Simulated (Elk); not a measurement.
# NaF (Villiaumite): optical spectra by all-electron TDDFT kernels and BSE

Aim: the absorption spectrum of NaF (Villiaumite) from independent particles, RPA, two TDDFT kernels and the Bethe-Salpeter equation.

Program: Elk 11.2.3 (patched build). Level of theory: PBE with a scissors shift, linear response and BSE, all-electron APW+lo. Results are calculated unless marked as measured.

The database entry behind the starting cell differs from later determinations by our own check (0.1 to 0.3 % short, probably kX units), so it need not match the best structure at ambient conditions.

## Step 1: Starting point

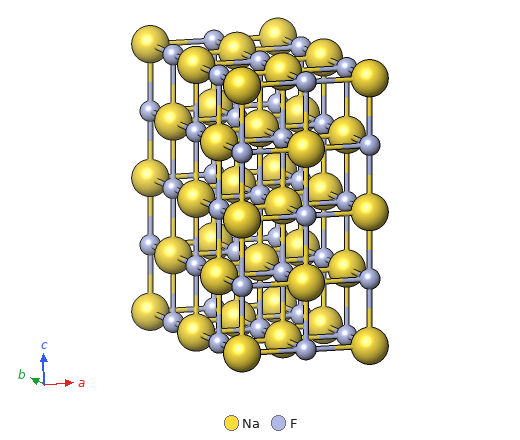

Start, viewed slightly off an axis; sodium yellow, fluorine light blue. 1×2×2 cells are drawn. This picture shows the conventional cell, with its axes. Some periodic images of atoms are drawn too.

The cell and positions come from the Crystallography Open Database and are kept as given unless a step says otherwise.

## Step 2: Ground state

File elk.in:

```
tasks
  0

xctype
  20

rgkmax
  8.5

gmaxvr
  18.0

lmaxapw
  10

lmaxo
  8

nxlo
  2

lorbcnd
  .true.

autolinengy
  .true.

tshift
  .false.

ngridk
  8 8 8

swidth
  0.0005

maxscl
  80

sppath
  './'

avec
  -0.0000000000 4.3652673479 4.3652673479
  4.3652673479 0.0000000000 4.3652673479
  4.3652673479 4.3652673479 0.0000000000

atoms
  2
  'Na.in'
  1
  0.0000000000 0.0000000000 0.0000000000
  'F.in'
  1
  0.5000000000 0.5000000000 0.5000000000
```

Run with:

```
OMP_NUM_THREADS=4 elk > log
```

Numbers of over 12 decimals in the logs are rounded to 6 here.

The program printed:

```text
┌─────────────────────────┐
│ Elk code version 11.2.3 │
└─────────────────────────┘

All units are atomic (Hartree, Bohr, etc.)

┌─────────────────────────────────────────────────┐
│ Ground-state run starting from atomic densities │
└─────────────────────────────────────────────────┘

Lattice vectors :
  -0.000000000       4.365267348       4.365267348
   4.365267348       0.000000000       4.365267348
   4.365267348       4.365267348       0.000000000

Reciprocal lattice vectors :
 -0.7196793239      0.7196793239      0.7196793239
  0.7196793239     -0.7196793239      0.7196793239
  0.7196793239      0.7196793239     -0.7196793239

Unit cell volume      :    166.3652192
Brillouin zone volume :    1.490998026

Muffin-tin inner radius fraction :   0.1000000000E-01

Nuclei treated as point charges

Species : 1 (Na)
 parameters loaded from : Na.in
 name : sodium
 nuclear charge    :   -11.00000000
 electronic charge :    11.00000000
 atomic mass :    41907.78703
 muffin-tin radius :    2.200000000
 number of radial points in muffin-tin :    793
 inner part over the whole radius :   0.9883648912E-02
 number on inner part of muffin-tin    :    551
 approximate nuclear radius :   0.5574345702E-04
 number of mesh points to nuclear radius :    238
 atomic positions (lattice), magnetic fields (Cartesian) :
  1 :   0.00000000  0.00000000  0.00000000    0.00000000  0.00000000  0.00000000

Species : 2 (F)
 parameters loaded from : F.in
 name : fluorine
 nuclear charge    :   -9.000000000
 electronic charge :    9.000000000
 atomic mass :    34631.97045
 muffin-tin radius :    2.000000000
 number of radial points in muffin-tin :    593
 inner part over the whole radius :   0.9949055222E-02
 number on inner part of muffin-tin    :    410
 approximate nuclear radius :   0.5278478738E-04
 number of mesh points to nuclear radius :    175
 atomic positions (lattice), magnetic fields (Cartesian) :
  1 :   0.50000000  0.50000000  0.50000000    0.00000000  0.00000000  0.00000000

Total number of atoms per unit cell :    2
Total muffin-tin volume :    78.11255974
 ratio of muffin-tin to unit cell volume :   0.4695245805

Spin treatment :
 spin-unpolarised

Number of Bravais lattice symmetries :   48
Number of crystal symmetries         :   48
Crystal has inversion symmetry
Real symmetric eigensolver will be used

k-point grid :      8     8     8
k-point offset :    0.000000000       0.000000000       0.000000000
k-point set is reduced with full crystal symmetry group
Total number of k-points :       29

Muffin-tin radius times maximum |G+k| :    8.500000000
 using average radius
Maximum |G+k| for APW functions       :    4.047619048
Maximum (1/2)|G+k|²                   :    8.191609977
Maximum |G| for potential and density :    18.00000000
Constant for pseudocharge density :   10
 order of it for each species :   17  17
[...]
│ Loop number : 1 │
└─────────────────┘

Energies :
 Fermi                       :    -0.249474
 sum of occupied eigenvalues :     -136.19518977450
 electron kinetic            :      264.12165315132
 core electron kinetic       :      187.35856095391
 Coulomb                     :     -501.55231386101
 Coulomb potential           :     -364.37532709522
 nuclear-nuclear             :     -65.397440703648
 electron-nuclear            :     -510.29090055559
 Hartree                     :      74.136027398233
 Madelung                    :     -319.36465031340
 xc potential                :     -35.941515830603
 exchange                    :     -24.389168120213
 correlation                 :    -0.706825
 electron entropic           :    -0.10583493731477E-11
 total energy                :     -262.52665368532

Difference between fixed linearisation and Fermi energies (dlefe) :  -0.2704404151E-01

Density of states at Fermi energy :   0.2000020092E-06
 (states/Hartree/unit cell)

Estimated indirect band gap :   0.2994156018
 from k-point 1 to k-point 1
Estimated direct band gap   :   0.2994156018
 at k-point 1

Charges :
 core                        :    4.000000000
 valence                     :    16.00000000
 interstitial                :   0.7218033910
 muffin-tins (core leakage)
  species : 1 (Na)
   atom 1                    :    10.04168247     ( -0.9715865401E-07)
  species : 2 (F)
   atom 1                    :    9.236514138     ( -0.2954243916E-06)
 total in muffin-tins        :    19.27819661
 total calculated charge     :    19.99994660
 total charge                :    20.00000000
 error                       :   0.5340407096E-04

[... loops left out ...]

┌──────────────────┐
│ Loop number : 15 │
└──────────────────┘

Energies :
 Fermi                       :    -0.74072768532608E-01
 sum of occupied eigenvalues :     -133.91225338603
 electron kinetic            :      262.46948220761
 core electron kinetic       :      187.29239718259
 Coulomb                     :     -500.05379942950
 Coulomb potential           :     -364.35370293216
 nuclear-nuclear             :     -65.397440703648
 electron-nuclear            :     -507.26523595827
 Hartree                     :      72.608877232418
 Madelung                    :     -317.87694796342
 xc potential                :     -32.028032661487
 exchange                    :     -24.156044502419
 correlation                 :    -0.704754
 electron entropic           :    -0.10345621929602E-11
 total energy                :     -262.44511605789

Difference between fixed linearisation and Fermi energies (dlefe) :  -0.3284471082E-01

Density of states at Fermi energy :   0.2000015095E-06
 (states/Hartree/unit cell)

Estimated indirect band gap :   0.2334059250
 from k-point 1 to k-point 1
Estimated direct band gap   :   0.2334059250
 at k-point 1

Charges :
 core                        :    4.000000000
 valence                     :    16.00000000
 interstitial                :   0.8624992603
 muffin-tins (core leakage)
  species : 1 (Na)
   atom 1                    :    10.09329806     ( -0.9715865446E-07)
  species : 2 (F)
   atom 1                    :    9.044202675     ( -0.2954231428E-06)
 total in muffin-tins        :    19.13750074
 total calculated charge     :    19.99994611
 total charge                :    20.00000000
 error                       :   0.5388560423E-04

┌──────────────────────────────┐
│ Self-consistent loop stopped │
└──────────────────────────────┘

Wrote STATE.OUT
```

Run time: 9.1 s. Hardware: 4 threads of Arm Neoverse V1, shared host; peak memory 0.12 GiB.

Gap 6.35 eV, least direct gap 6.35 eV on this mesh.

## Step 3: TB09 potential

Edit elk.in of step 2 so:

```diff
@@ -4,3 +4,3 @@
 xctype
-  20
+  100 208 12
 
@@ -18,9 +18,3 @@
 
-nxlo
-  2
-
 lorbcnd
-  .true.
-
-autolinengy
   .true.
@@ -37,3 +31,15 @@
 maxscl
-  80
+  200
+
+mixtype
+  1
+
+epspot
+  1.e-5
+
+epsengy
+  1.0
+
+beta0
+  0.05
```

Run with:

```
OMP_NUM_THREADS=4 elk > log
```

The program printed:

```text
┌─────────────────────────┐
│ Elk code version 11.2.3 │
└─────────────────────────┘

All units are atomic (Hartree, Bohr, etc.)

┌─────────────────────────────────────────────────┐
│ Ground-state run starting from atomic densities │
└─────────────────────────────────────────────────┘

Lattice vectors :
  -0.000000000       4.365267348       4.365267348
   4.365267348       0.000000000       4.365267348
   4.365267348       4.365267348       0.000000000

Reciprocal lattice vectors :
 -0.7196793239      0.7196793239      0.7196793239
[...]
valence                     :    16.00000000
 interstitial                :   0.6219068972
 muffin-tins (core leakage)
  species : 1 (Na)
   atom 1                    :    10.05367198     ( -0.9715865756E-07)
  species : 2 (F)
   atom 1                    :    9.324421120     ( -0.2954293716E-06)
 total in muffin-tins        :    19.37809310
 total calculated charge     :    19.99993901
 total charge                :    20.00000000
 error                       :   0.6099318688E-04

Tran-Blaha '09 constant c :    1.600907432

┌──────────────────────────────┐
│ Self-consistent loop stopped │
└──────────────────────────────┘

Wrote STATE.OUT
[key lines of the parts left out:]
total energy                :     -236.96767120831
```

Run time: 49 s. Hardware: 4 threads; peak memory 0.12 GiB.

Gap 11.40 eV, least direct gap 11.40 eV on this mesh. The shift taken is 5.048 eV.

## Step 4: Shifted mesh for spectra

Spectra converge faster on a mesh shifted off the symmetry points, so the states are solved again there.

Edit elk.in of step 3 so:

```diff
@@ -4,3 +4,3 @@
 xctype
-  100 208 12
+  20
 
@@ -18,3 +18,9 @@
 
+nxlo
+  2
+
 lorbcnd
+  .true.
+
+autolinengy
   .true.
@@ -25,3 +31,3 @@
 ngridk
-  8 8 8
+  4 4 4
 
@@ -31,15 +37,9 @@
 maxscl
-  200
+  80
 
-mixtype
-  1
+vkloff
+  0.05 0.15 0.25
 
-epspot
-  1.e-5
-
-epsengy
-  1.0
-
-beta0
-  0.05
+nempty
+  10
```

Run with:

```
OMP_NUM_THREADS=4 elk > log
```

The program printed:

```text
┌─────────────────────────┐
│ Elk code version 11.2.3 │
└─────────────────────────┘

All units are atomic (Hartree, Bohr, etc.)

┌─────────────────────────────────────────────────┐
│ Ground-state run starting from atomic densities │
└─────────────────────────────────────────────────┘

Lattice vectors :
  -0.000000000       4.365267348       4.365267348
   4.365267348       0.000000000       4.365267348
   4.365267348       4.365267348       0.000000000

Reciprocal lattice vectors :
 -0.7196793239      0.7196793239      0.7196793239
[...]
Charges :
 core                        :    4.000000000
 valence                     :    16.00000000
 interstitial                :   0.8624461972
 muffin-tins (core leakage)
  species : 1 (Na)
   atom 1                    :    10.09328077     ( -0.9715865756E-07)
  species : 2 (F)
   atom 1                    :    9.044273028     ( -0.2954231122E-06)
 total in muffin-tins        :    19.13755380
 total calculated charge     :    19.99994780
 total charge                :    20.00000000
 error                       :   0.5220473166E-04

┌──────────────────────────────┐
│ Self-consistent loop stopped │
└──────────────────────────────┘

Wrote STATE.OUT
[key lines of the parts left out:]
total energy                :     -262.44510672318
```

Run time: 17 s. Hardware: 4 threads; peak memory 0.12 GiB.

Gap 6.47 eV, least direct gap 6.47 eV on this mesh.

## Step 5: Independent particles

The simplest spectrum: a sum over transitions, no local fields.

Edit elk.in of step 4 so:

```diff
@@ -1,3 +1,4 @@
 tasks
-  0
+  120
+  121
 
@@ -33,8 +34,2 @@
 
-swidth
-  0.0005
-
-maxscl
-  80
-
 vkloff
@@ -44,2 +39,20 @@
   10
+
+swidth
+  0.00551
+
+scissor
+  0.18550
+
+gmaxrf
+  2.5
+
+wplot
+  407 100 0
+  0.0 0.7496
+
+optcomp
+  1 1
+  2 2
+  3 3
```

Run with:

```
OMP_NUM_THREADS=4 elk > log
```

The program printed:

```text
┌─────────────────────────────────┐
│ Elk code version 11.2.3 started │
└─────────────────────────────────┘

Info(readinput): the functional depends on the density's gradient
 muffin-tin radial points multiplied by    2.00000
 (not where nrmtscf is given)

┌────────────────────┐
│ Current task : 120 │
└────────────────────┘

Info(genpmat): 1 of 64 k-points
Info(genpmat): 4 of 64 k-points
[... further progress lines ...]

Info(writepmat):
 momentum matrix elements written to file PMAT.OUT

┌────────────────────┐
│ Current task : 121 │
└────────────────────┘
Info(dielectric): 1 of 64 k-points
Info(dielectric): 2 of 64 k-points
[... further progress lines ...]

Info(dielectric):
 dielectric tensor written to EPSILON_ij.OUT
 optical conductivity written to SIGMA_ij.OUT
 for components
  i = 1, j = 1
  i = 2, j = 2
  i = 3, j = 3

┌──────────────────┐
│ Elk code stopped │
└──────────────────┘
```

Elapsed: 1.1 s, on 4 threads; peak memory 0.09 GiB; 3.1 s of CPU time.

ε(0) = 1.65, tallest peak 2.24 at 18.84 eV.

## Step 6: RPA with local fields

Local fields come in through the Hartree kernel.

Edit elk.in of step 5 so:

```diff
@@ -1,4 +1,3 @@
 tasks
-  120
-  121
+  320
 
@@ -47,3 +46,3 @@
 gmaxrf
-  2.5
+  1.5
 
@@ -57,2 +56,5 @@
   3 3
+
+fxctype
+  1
```

Run with:

```
OMP_NUM_THREADS=4 elk > log
```

The program printed:

```text
┌─────────────────────────────────┐
│ Elk code version 11.2.3 started │
└─────────────────────────────────┘

Info(readinput): the functional depends on the density's gradient
 muffin-tin radial points multiplied by    2.00000
 (not where nrmtscf is given)

┌────────────────────┐
│ Current task : 320 │
└────────────────────┘
Info(tddftlr): 1 of 64 k-points
Info(tddftlr): 2 of 64 k-points
[... further progress lines ...]

Info(tddftlr):
 Dielectric tensor written to EPSILON_TDDFT_ij.OUT
 Inverse written to EPSINV_TDDFT_ij.OUT
 Macroscopic part written to EPSM_TDDFT_ij.OUT
 for components
  i = 1, j = 1
  i = 2, j = 2
  i = 3, j = 3

 Faraday angle parameters Δδ and Δβ written to FARADAY.OUT
 MOKE Kerr angle written to KERR_TDDFT.OUT
 Magnetic linear dichroism (MLD) spectrum written to MLD.OUT

 Note that the q-vector is zero and therefore the head of the
 tensor is a 3 × 3 matrix and the wings are 3 × ngrf matrices

┌──────────────────┐
│ Elk code stopped │
└──────────────────┘
```

The job ended after 2.9 s (4 threads; peak memory 0.09 GiB; 10 s of CPU time).

ε(0) = 1.61, tallest peak 1.77 at 18.89 eV.

## Step 7: Bootstrap kernel

The bootstrap kernel is long-ranged and tied to the screening, and can bind an exciton.

Edit elk.in of step 6 so:

```diff
@@ -58,3 +58,3 @@
 fxctype
-  1
+  210
```

Run with:

```
OMP_NUM_THREADS=4 elk > log
```

The program printed:

```text
┌─────────────────────────────────┐
│ Elk code version 11.2.3 started │
└─────────────────────────────────┘

Info(readinput): the functional depends on the density's gradient
 muffin-tin radial points multiplied by    2.00000
 (not where nrmtscf is given)

┌────────────────────┐
│ Current task : 320 │
└────────────────────┘
Info(tddftlr): 1 of 64 k-points
Info(tddftlr): 2 of 64 k-points
[... further progress lines ...]
Info(tddftlr): done 10 bootstrap iterations
 head of matrix v⁻¹⸍² f_xc v⁻¹⸍² :   0.4245163616
  multiplied by -4π gives α :   -5.334629932
Info(tddftlr): done 20 bootstrap iterations
 head of matrix v⁻¹⸍² f_xc v⁻¹⸍² :   0.4240191575
  multiplied by -4π gives α :   -5.328381881

Info(tddftlr):
 Dielectric tensor written to EPSILON_TDDFT_ij.OUT
 Inverse written to EPSINV_TDDFT_ij.OUT
 Macroscopic part written to EPSM_TDDFT_ij.OUT
 for components
  i = 1, j = 1
  i = 2, j = 2
  i = 3, j = 3

 Faraday angle parameters Δδ and Δβ written to FARADAY.OUT
 MOKE Kerr angle written to KERR_TDDFT.OUT
 Magnetic linear dichroism (MLD) spectrum written to MLD.OUT

 Note that the q-vector is zero and therefore the head of the
 tensor is a 3 × 3 matrix and the wings are 3 × ngrf matrices

┌──────────────────┐
│ Elk code stopped │
└──────────────────┘
```

Wall time 3 s (4 threads); peak memory 0.09 GiB.

ε(0) = 2.06, tallest peak 8.51 at 12.58 eV.

## Step 8: Adiabatic LDA kernel

A local kernel lacks the 1/q² term that binds excitons in a solid.

Edit elk.in of step 7 so:

```diff
@@ -58,3 +58,3 @@
 fxctype
-  210
+  3
```

Run with:

```
OMP_NUM_THREADS=4 elk > log
```

The program printed:

```text
┌─────────────────────────────────┐
│ Elk code version 11.2.3 started │
└─────────────────────────────────┘

Info(readinput): the functional depends on the density's gradient
 muffin-tin radial points multiplied by    2.00000
 (not where nrmtscf is given)

┌────────────────────┐
│ Current task : 320 │
└────────────────────┘
Info(tddftlr): 1 of 64 k-points
Info(tddftlr): 2 of 64 k-points
[... further progress lines ...]

Info(tddftlr):
 Dielectric tensor written to EPSILON_TDDFT_ij.OUT
 Inverse written to EPSINV_TDDFT_ij.OUT
 Macroscopic part written to EPSM_TDDFT_ij.OUT
 for components
  i = 1, j = 1
  i = 2, j = 2
  i = 3, j = 3

 Faraday angle parameters Δδ and Δβ written to FARADAY.OUT
 MOKE Kerr angle written to KERR_TDDFT.OUT
 Magnetic linear dichroism (MLD) spectrum written to MLD.OUT

 Note that the q-vector is zero and therefore the head of the
 tensor is a 3 × 3 matrix and the wings are 3 × ngrf matrices

┌──────────────────┐
│ Elk code stopped │
└──────────────────┘
```

Elapsed: 3.6 s, on 4 threads; peak memory 0.09 GiB.

ε(0) = 1.64, tallest peak 2.08 at 18.84 eV.

## Step 9: Inverse dielectric matrix

The static inverse dielectric matrix screens the electron-hole attraction in the next steps.

Edit elk.in of step 8 so:

```diff
@@ -1,3 +1,3 @@
 tasks
-  320
+  180
 
@@ -46,3 +46,3 @@
 gmaxrf
-  1.5
+  2.5
 
@@ -56,5 +56,2 @@
   3 3
-
-fxctype
-  3
```

Run with:

```
OMP_NUM_THREADS=4 elk > log
```

The program printed:

```text
┌─────────────────────────────────┐
│ Elk code version 11.2.3 started │
└─────────────────────────────────┘

Info(readinput): the functional depends on the density's gradient
 muffin-tin radial points multiplied by    2.00000
 (not where nrmtscf is given)

┌────────────────────┐
│ Current task : 180 │
└────────────────────┘

Info(epsinv): 1 of 8 q-points
Info(epsinv): 2 of 8 q-points
[... further progress lines ...]

Info(writeepsinv):
 inverse RPA dielectric function, ϵ⁻¹(G,G',q,w), written to EPSINV.OUT

┌──────────────────┐
│ Elk code stopped │
└──────────────────┘
```

The job ended after 22 s (4 threads; peak memory 0.09 GiB; 83 s of CPU time).

## Step 10: BSE

Light makes an electron and a hole together. The Bethe-Salpeter equation adds their screened attraction and their exchange, in a window of bands around the gap.

Edit elk.in of step 9 so:

```diff
@@ -1,3 +1,5 @@
 tasks
-  180
+  185
+  186
+  187
 
@@ -57,2 +59,8 @@
 
+nvbse
+  3
+
+ncbse
+  3
+
 sppath
```

Run with:

```
OMP_NUM_THREADS=4 elk > log
```

The program printed:

```text
┌─────────────────────────────────┐
│ Elk code version 11.2.3 started │
└─────────────────────────────────┘

Info(readinput): the functional depends on the density's gradient
 muffin-tin radial points multiplied by    2.00000
 (not where nrmtscf is given)

┌────────────────────┐
│ Current task : 185 │
└────────────────────┘

Info(writehmlbse): setting up BSE Hamiltonian matrix
Info(hmlxbse): 1 of 64 k-points
Info(hmlxbse): 2 of 64 k-points
[... further progress lines ...]

Info(writehmlbse): BSE Hamiltonian matrix written to HMLBSE.OUT

┌────────────────────┐
│ Current task : 186 │
└────────────────────┘
Info(writeevbse): diagonalising the BSE Hamiltonian matrix

Info(writeevbse):
 BSE eigenvectors and eigenvalues written to EVBSE.OUT
 BSE eigenvalues written to EIGVAL_BSE.OUT

┌────────────────────┐
│ Current task : 187 │
└────────────────────┘

Info(dielectric_bse):
 dielectric tensor written to EPSILON_BSE_ij.OUT
 for components
  i = 1, j = 1
  i = 2, j = 2
  i = 3, j = 3

┌──────────────────┐
│ Elk code stopped │
└──────────────────┘
```

The job ended after 23 s (4 threads; peak memory 0.11 GiB; 97 s of CPU time).

ε(0) = 1.57, tallest peak 5.4 at 9.17 eV; lowest state 9.138 eV.

The ε₂, BSE has structure finer than the step of the table below, so its rows give means over 1 eV, whole bins alone (the curve runs from 0 to 20.3 eV). Peaks (eV: height): 9.2: 5.4, 10.5: 2.32, 13.9: 1.68.

Broadening 0.15 eV; scissors 5.05 eV from TB09; shifted mesh; transition window only; mean of xx, yy and zz. Limits: finite bands, cutoff and mesh; coarse k mesh; exciton not shown settled in the k mesh. The ε₂, BSE by photon energy; means over each step:

```
photon energy (eV)  ε₂, BSE
                 1  0.00129
                 2  0.00274
                 3  0.00454
                 4  0.00706
                 5   0.0111
                 6   0.0186
                 7   0.0374
                 8    0.129
                 9     2.11
                10    0.819
                11    0.738
                12    0.331
                13    0.985
                14     1.30
                15     1.12
                16    0.874
                17    0.564
                18    0.615
                19    0.699
```

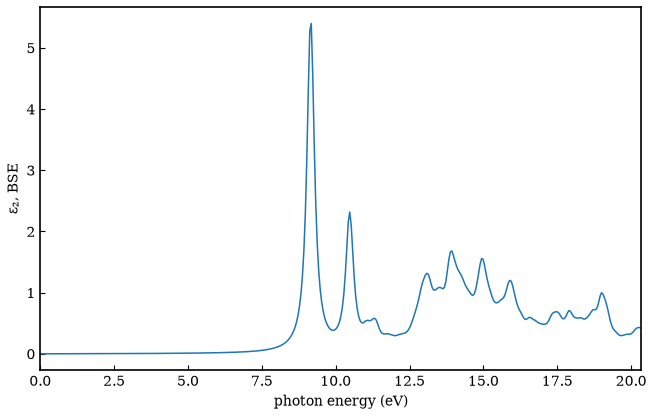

ε₂, BSE, plotted against photon energy.

[end of part 1 of 2]

[Paths, hosts, dates, memory and timing lines, banners, echoed tables and standing remarks are left out of the program output.]

[Logs are printed without paths, hosts, clocks, repeated set-up lines and the standing remarks that a program may print on its own settings, such as how far it seeks lower states.]

[Runs of the session that timed out or met a known fault of the program may be left out.]

[Hosts, paths, dates, database ids (printed as entryN), source tags and the programs' standing remarks are cut or masked in the printed files.]
